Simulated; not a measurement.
# CH₅O₂SbSi: single points with varied inputs, part 2 of 2

Gaussian basis; the settings change from run to run. The steps go on from the part before.

### Step 6. RPA/STO-3G

Options: charge +1, multiplicity 2, atoms shaken by 0.03 Å, correlated electrons set to outside_noble_gas.

in.yaml

```yaml
crystal:
  periodic: [false, false, false]
  atoms:
    - {symbol: O, position_ang: [-2.287118, 0.336620, 0.150138]}
    - {symbol: Sb, position_ang: [-0.720677, 0.420934, 1.364144]}
    - {symbol: C, position_ang: [0.549084, 0.946276, -0.262914]}
    - {symbol: Si, position_ang: [0.996478, -0.880511, -0.270291]}
    - {symbol: O, position_ang: [0.114224, -1.297721, 1.053635]}
    - {symbol: H, position_ang: [-3.063859, 0.094695, 0.518526]}
    - {symbol: H, position_ang: [1.464056, 1.594212, -0.004840]}
    - {symbol: H, position_ang: [0.007919, 1.419732, -1.086333]}
    - {symbol: H, position_ang: [0.614928, -1.483100, -1.532740]}
    - {symbol: H, position_ang: [2.467439, -1.159401, -0.064724]}
basis:
  gaussian: {orbitals: STO-3G}
total_charge: 1
magnetization: {spin_polarized: true, initial_magnetization: 1}
hamiltonian: {xc: {name: HF}}
correlation: {method: rpa, electrons: outside_noble_gas}
```

Run with:

```console
dft run in.yaml --threads 4 --pin off --events-out ev --progress --plain --max-ram 10444MiB
```

Output, shortened:

```text
Functional definition: HF
  name "HF"
  cite "Fock, Z. Phys. 61, 126 (1930) doi:10.1007/BF01340294"
  parent pbe
[...]
666 factors; integrals over basis functions are off by at most 3.8e-5 eV
[...]
mean field -182990.34234388 eV, -6724.7710458286 hartree, gradient 4.1e-6 eV, S^2 0.796359; 12 other end points of the search recorded, 0 dependent functions left out
31 core orbitals not correlated, not the lowest: weight in the atoms' cores, before any rotation towards them, 0.634 or more for the frozen orbitals, at most 0.347 for the correlated occupied ones
reference -182990.34234388 eV, -6724.7710458286 hartree; 15, 14 occupied and 10, 11 virtual orbitals, 666 factors
Total energy: -182996.88076473 eV, -6725.0113283629 hartree
```

Run time: 2.5 s. Hardware: 4 threads, shared host.

⟨S²⟩ 0.796.

### Step 7. B2PLYP/def2-mTZVPP

Set apart from the defaults: atoms shaken by 0.03 Å.

in.yaml

```yaml
crystal:
  periodic: [false, false, false]
  atoms:
    - {symbol: O, position_ang: [-2.237596, 0.293453, 0.146326]}
    - {symbol: Sb, position_ang: [-0.772271, 0.459199, 1.390484]}
    - {symbol: C, position_ang: [0.639678, 0.965215, -0.234764]}
    - {symbol: Si, position_ang: [0.973647, -0.884651, -0.329954]}
    - {symbol: O, position_ang: [0.091011, -1.326224, 0.999126]}
    - {symbol: H, position_ang: [-3.080650, 0.147385, 0.578439]}
    - {symbol: H, position_ang: [1.430497, 1.675139, 0.081615]}
    - {symbol: H, position_ang: [0.031271, 1.386547, -1.073771]}
    - {symbol: H, position_ang: [0.568032, -1.534699, -1.553811]}
    - {symbol: H, position_ang: [2.434126, -1.186015, -0.056124]}
basis:
  gaussian: {orbitals: def2-mTZVPP}
hamiltonian: {xc: {name: B2PLYP}}
```

Launched as before.

Output, shortened:

```text
Functional definition: B2PLYP
  name "B2PLYP"
  cite "Grimme, J. Chem. Phys. 124, 034108 (2006) doi:10.1063/1.2148954"
  cite "Becke, Phys. Rev. A 38, 3098 (1988) doi:10.1103/PhysRevA.38.3098"
  cite "Lee, Yang & Parr, Phys. Rev. B 37, 785 (1988) doi:10.1103/PhysRevB.37.785"
[...]
1513 factors; integrals over basis functions are off by at most 1.2e-3 eV
[...]
mean field -19609.04995271 eV, -720.6192942706 hartree, gradient 2.4e-6 eV, S^2 0.000000; 0 other end points of the search recorded, 0 dependent functions left out
12 core orbitals not correlated: weight in the atoms' cores, before any rotation towards them, 1.000 or more for the frozen orbitals, at most 0.000 for the correlated occupied ones
reference -19609.05012161 eV, -720.6193004776 hartree; 20, 20 occupied and 123, 123 virtual orbitals, 1513 factors
second order -28.01998161 eV of doubles, -0.00000000 eV of singles
Total energy: -19616.61551664 eV, -720.8973236171 hartree
```

Wall time 2.4 s (4 threads, shared host); peak memory 0.42 GiB.

### Step 8. SPW92/def2-mTZVPP

This run has multiplicity 3, coordinates scaled by 1.12, the search for lower states set to full.

in.yaml

```yaml
crystal:
  periodic: [false, false, false]
  atoms:
    - {symbol: O, position_ang: [-2.525173, 0.371752, 0.154042]}
    - {symbol: Sb, position_ang: [-0.843714, 0.518657, 1.558586]}
    - {symbol: C, position_ang: [0.667681, 1.071763, -0.250280]}
    - {symbol: Si, position_ang: [1.132225, -0.984824, -0.325402]}
    - {symbol: O, position_ang: [0.086440, -1.468001, 1.134391]}
    - {symbol: H, position_ang: [-3.454315, 0.128135, 0.639033]}
    - {symbol: H, position_ang: [1.575098, 1.820340, 0.077432]}
    - {symbol: H, position_ang: [0.047924, 1.542277, -1.191278]}
    - {symbol: H, position_ang: [0.662872, -1.738306, -1.734024]}
    - {symbol: H, position_ang: [2.744035, -1.319025, -0.059141]}
basis:
  gaussian: {orbitals: def2-mTZVPP}
magnetization: {spin_polarized: true, initial_magnetization: 2}
hamiltonian: {xc: {name: SPW92}}
scf: {lower_state_search: full}
output: {forces: true}
```

Launched as before.

Output, shortened:

```text
Functional definition: SPW92
  name "SPW92"
  cite "Dirac, Proc. Camb. Phil. Soc. 26, 376 (1930) doi:10.1017/S0305004100016108"
  cite "Slater, Phys. Rev. 81, 385 (1951) doi:10.1103/PhysRev.81.385"
  cite "Perdew & Wang, Phys. Rev. B 45, 13244 (1992) doi:10.1103/PhysRevB.45.13244"
[...]
1392 factors; their error is unknown
[...]
mean field -19544.97739087 eV, -718.2646710531 hartree, gradient 2.0e-5 eV, S^2 2.002715; 17 other end points of the search recorded, 0 dependent functions left out
[...]
reference -19544.97743546 eV, -718.2646726917 hartree; 33, 31 occupied and 122, 124 virtual orbitals, 1392 factors
Total energy: -19544.97743546 eV, -718.2646726917 hartree
Atom 0 at    -2.525173     0.371752     0.154042 Å, force    -1.288937    -0.333147     2.790767 eV/Å
Atom 1 at    -0.843714     0.518657     1.558586 Å, force    -1.164179    -1.027908    -2.009593 eV/Å
Atom 2 at     0.667681     1.071763    -0.250280 Å, force     0.976417     0.056986    -1.495279 eV/Å
Atom 3 at     1.132225    -0.984824    -0.325402 Å, force    -0.669128    -0.006720     1.753851 eV/Å
Atom 4 at     0.086440    -1.468001     1.134391 Å, force     1.573957     1.831456    -2.613794 eV/Å
Atom 5 at    -3.454315     0.128135     0.639033 Å, force     3.085988     0.701073    -1.378217 eV/Å
Atom 6 at     1.575098     1.820340     0.077432 Å, force    -2.151060    -1.719267    -0.615915 eV/Å
Atom 7 at     0.047924     1.542277    -1.191278 Å, force     1.284636    -1.066343     2.213362 eV/Å
Atom 8 at     0.662872    -1.738306    -1.734024 Å, force     0.334627     1.057940     1.665551 eV/Å
Atom 9 at     2.744035    -1.319025    -0.059141 Å, force    -1.982320     0.505930    -0.310732 eV/Å
Dipole moment:     0.079091     0.431281     0.039885 e Å
```

Wall time 7.5 s (4 threads, shared host); peak memory 0.47 GiB.

Largest force 3.559 eV/Å, dipole 2.11 D, ⟨S²⟩ 2.003.

### Step 9. revPBE/STO-3G

Options: charge -1, multiplicity 2, D3(BJ) with three-body dispersion.

in.yaml

```yaml
crystal:
  periodic: [false, false, false]
  atoms:
    - {symbol: O, position_ang: [-2.254619, 0.331921, 0.137538]}
    - {symbol: Sb, position_ang: [-0.753316, 0.463086, 1.391595]}
    - {symbol: C, position_ang: [0.596144, 0.956931, -0.223465]}
    - {symbol: Si, position_ang: [1.010915, -0.879307, -0.290537]}
    - {symbol: O, position_ang: [0.077178, -1.310715, 1.012849]}
    - {symbol: H, position_ang: [-3.084210, 0.114407, 0.570565]}
    - {symbol: H, position_ang: [1.406337, 1.625304, 0.069136]}
    - {symbol: H, position_ang: [0.042789, 1.377033, -1.063641]}
    - {symbol: H, position_ang: [0.591850, -1.552059, -1.548236]}
    - {symbol: H, position_ang: [2.450031, -1.177701, -0.052804]}
basis:
  gaussian: {orbitals: STO-3G}
total_charge: -1
magnetization: {spin_polarized: true, initial_magnetization: 1}
hamiltonian: {xc: {name: revPBE}, dispersion: d3bjatm}
```

Same command.

Output:

```text
Functional definition: revPBE
  name "revPBE"
  cite "Zhang & Yang, Phys. Rev. Lett. 80, 890 (1998) doi:10.1103/PhysRevLett.80.890"
  cite "Perdew, Burke & Ernzerhof, Phys. Rev. Lett. 77, 3865 (1996) doi:10.1103/PhysRevLett.77.3865"
  parameter kappa = 1.245
  parameter beta = 0.06672455060314922
  exchange = pbe_x(kappa = kappa, mu = beta*pi^2/3)
  correlation = pbe_c(beta = beta)
667 factors; integrals over basis functions are off by at most 4.4e-5 eV
mean field evaluation 1: about -183073.9019 eV, gradient 1.7e1 eV
mean field evaluation 2: about -183072.4843 eV, gradient 2.3e1 eV
mean field evaluation 4: about -183075.9787 eV, gradient 3.0e0 eV
mean field evaluation 8: about -183075.9810 eV, gradient 8.4e-2 eV
mean field evaluation 16: about -183075.9810 eV, gradient 1.7e-5 eV
mean field -183075.98104292 eV, -6727.9182099703 hartree, gradient 1.7e-5 eV, S^2 0.750811; 1 other end points of the search recorded, 0 dependent functions left out
reference -183075.98107234 eV, -6727.9182110514 hartree; 47, 46 occupied and 9, 10 virtual orbitals, 667 factors
Total energy: -183076.61564280 eV, -6727.9415310858 hartree
```

It took 0.75 s on 4 threads, shared host.

⟨S²⟩ 0.751.

### Step 10. r2SCAN/def2-SVP

in.yaml: that of step 9 with these lines changed.

```diff
@@ -14,5 +14,4 @@
 basis:
-  gaussian: {orbitals: STO-3G}
-total_charge: -1
-magnetization: {spin_polarized: true, initial_magnetization: 1}
-hamiltonian: {xc: {name: revPBE}, dispersion: d3bjatm}
+  gaussian: {orbitals: def2-SVP}
+hamiltonian: {xc: {name: r2SCAN}}
+output: {forces: true}
```

The command is unchanged.

Output, shortened:

```text
Functional definition: r2SCAN
  name "r2SCAN"
  cite "Furness, Kaplan, Ning, Perdew & Sun, J. Phys. Chem. Lett. 11, 8208 (2020) doi:10.1021/acs.jpclett.0c02405"
  cite "Furness, Kaplan, Ning, Perdew & Sun, J. Phys. Chem. Lett. 11, 9248 (2020) doi:10.1021/acs.jpclett.0c03077"
  parent r2scan
[...]
1246 factors; their error is unknown
[...]
mean field -19621.56577764 eV, -721.0792423533 hartree, gradient 6.3e-5 eV, S^2 0.000000; 0 other end points of the search recorded, 0 dependent functions left out
[...]
reference -19621.56578826 eV, -721.0792427434 hartree; 32, 32 occupied and 79, 79 virtual orbitals, 1246 factors
Total energy: -19621.56578826 eV, -721.0792427434 hartree
Atom 0 at    -2.254619     0.331921     0.137538 Å, force    -0.254278     0.045106    -0.732976 eV/Å
Atom 1 at    -0.753316     0.463086     1.391595 Å, force    -0.145284     0.800673     1.139303 eV/Å
Atom 2 at     0.596144     0.956931    -0.223465 Å, force     0.106167    -0.142666    -0.072441 eV/Å
Atom 3 at     1.010915    -0.879307    -0.290537 Å, force     0.480329    -0.091779    -0.618076 eV/Å
Atom 4 at     0.077178    -1.310715     1.012849 Å, force    -0.069173    -0.890070     0.425750 eV/Å
Atom 5 at    -3.084210     0.114407     0.570565 Å, force    -0.298308    -0.085870     0.190945 eV/Å
Atom 6 at     1.406337     1.625304     0.069136 Å, force     0.266859     0.260332     0.081243 eV/Å
Atom 7 at     0.042789     1.377033    -1.063641 Å, force    -0.196308     0.165256    -0.291488 eV/Å
Atom 8 at     0.591850    -1.552059    -1.548236 Å, force    -0.016918    -0.046849    -0.125686 eV/Å
Atom 9 at     2.450031    -1.177701    -0.052804 Å, force     0.126913    -0.014132     0.003425 eV/Å
Dipole moment:    -0.170653     0.444783     0.260579 e Å
```

It took 1.3 s on 4 threads, shared host.

Largest force 1.400 eV/Å, dipole 2.61 D.

### Step 11. All runs side by side

| level | charge | multiplicity | geometry | functions | energy (eV) | time |
| --- | --- | --- | --- | --- | --- | --- |
| B3LYP/def2-mTZVP | 0 | 3 | shaken | 140 | -19630.000 | 8 s |
| LC-wPBE/ANO-RCC-VTZP | 1 | 2 | scaled, point charge | 262 | -189438.052 | 22 s |
| wB97/def2-SVPD | 0 | 1 | shaken | 162 | -19640.590 | 3.6 s |
| PBE0/def2-SVPD | -1 | 2 | shaken | 162 | -19598.839 | 14 s |
| RPA/STO-3G | 1 | 2 | shaken | 56 | -182996.881 | 2.5 s |
| B2PLYP/def2-mTZVPP | 0 | 1 | shaken | 155 | -19616.616 | 2.4 s |
| SPW92/def2-mTZVPP | 0 | 3 | scaled | 155 | -19544.977 | 7.5 s |
| revPBE/STO-3G | -1 | 2 | relaxed | 56 | -183076.616 | 0.75 s |
| r2SCAN/def2-SVP | 0 | 1 | relaxed | 111 | -19621.566 | 1.3 s |

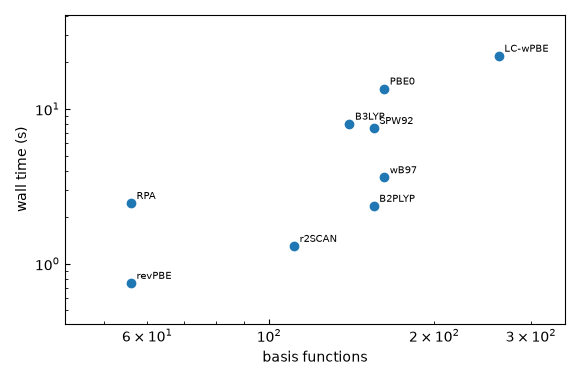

Wall time against the number of basis functions (shared host).

### Step 12. Summary of results

What follows sums up all 2 parts.

| quantity | value |
| --- | --- |
| runs | 9 |
| quickest | revPBE/STO-3G, 0.75 s |
| slowest | LC-wPBE/ANO-RCC-VTZP, 22 s |

**Reading.** The runs differ in state or geometry as well as level, so their energies can't be set against each other. Run time spans a factor of 29, from revPBE/STO-3G to LC-wPBE/ANO-RCC-VTZP. The jobs differ in tasks and options as well as level. At the PBE0-D4/def2-TZVP geometry and in the same state, runs without warnings or point charges leave forces up to 1.40 eV/Å (r2SCAN/def2-SVP), against 3.6 eV/Å where the atoms were moved.
